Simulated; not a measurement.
# In₂Se₃ monolayer: how its atoms lie

In₂Se₃ monolayer; a = 4.009 Å in the plane. This is the relaxed structure, by PBE.

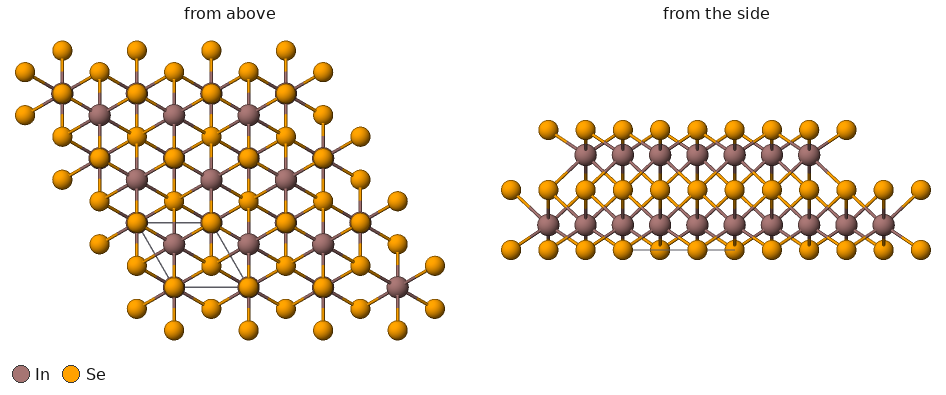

From bottom to top the planes hold Se, In, Se, In, Se, and the layer measures 6.46 Å from the lowest to the highest nuclei. Each In has six Se neighbours, 2.68–2.99 Å away, at the corners of a distorted octahedron. Seen from above, the upper and lower neighbours of In show at different places, turned by about 60°, which tells the octahedron from a prism.

Cost of the run (cell relaxation, PBE, In2Se3, 5 atoms, k-mesh 10×10×1, cutoff 420 eV): 6.7 s of wall time on 1 × NVIDIA GB200 (shared by up to 2 runs) with 32 threads of Arm Neoverse V2, shared host.
